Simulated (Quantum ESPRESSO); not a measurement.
# Neighbours in SrCrO₃, shell by shell

SrCrO₃ (space group Pm3̄m, No. 221); a = 3.792 Å. Cell and atoms were relaxed with PBEsol in Quantum ESPRESSO.

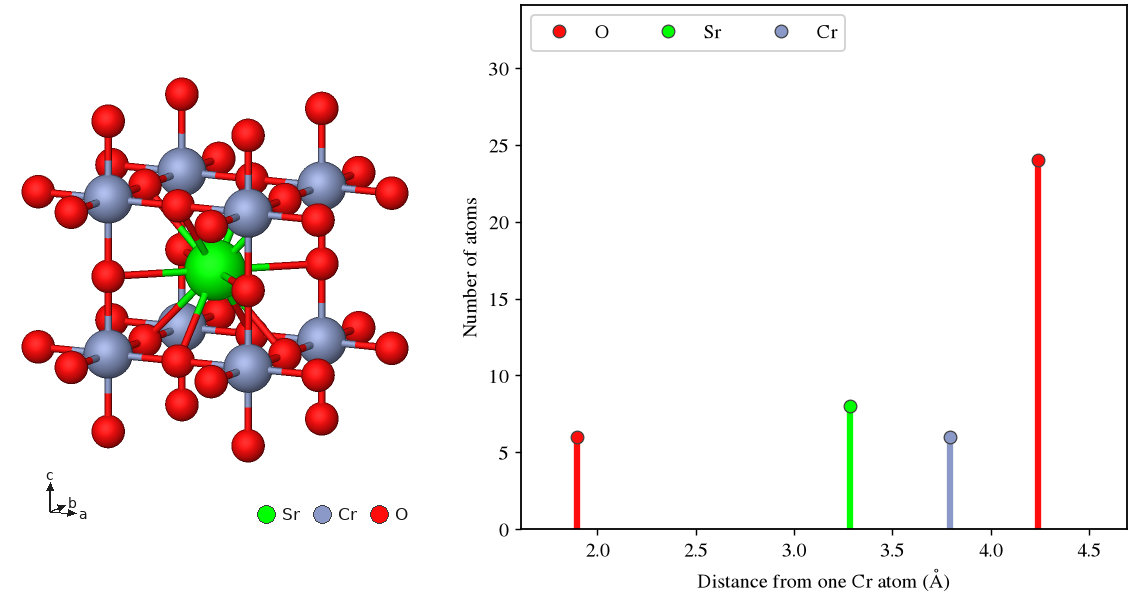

Counting outward from one Cr, the atoms come in shells: 6 O at 1.90 Å, 8 Sr at 3.28 Å, 6 Cr at 3.79 Å and 24 O at 4.24 Å. A pair distribution function has its peaks at these distances, each broadened by the atoms' motion. The nearest other Cr atoms lie 3.79 Å away, 2.00 times as far as the first shell.

| distance (Å) | element | atoms |
| --- | --- | --- |
| 1.896 | O | 6 |
| 3.284 | Sr | 8 |
| 3.792 | Cr | 6 |
| 4.240 | O | 24 |

Run time: 2.5 min on 4 MPI ranks of Arm Neoverse V1, shared host (Quantum ESPRESSO's pw.x, cell relaxation, PBEsol, spin-polarised, SrCrO3, 5 atoms, k-mesh 10×10×10, cutoff 612.3 eV).

[This study's Quantum ESPRESSO runs used version 7.5.]
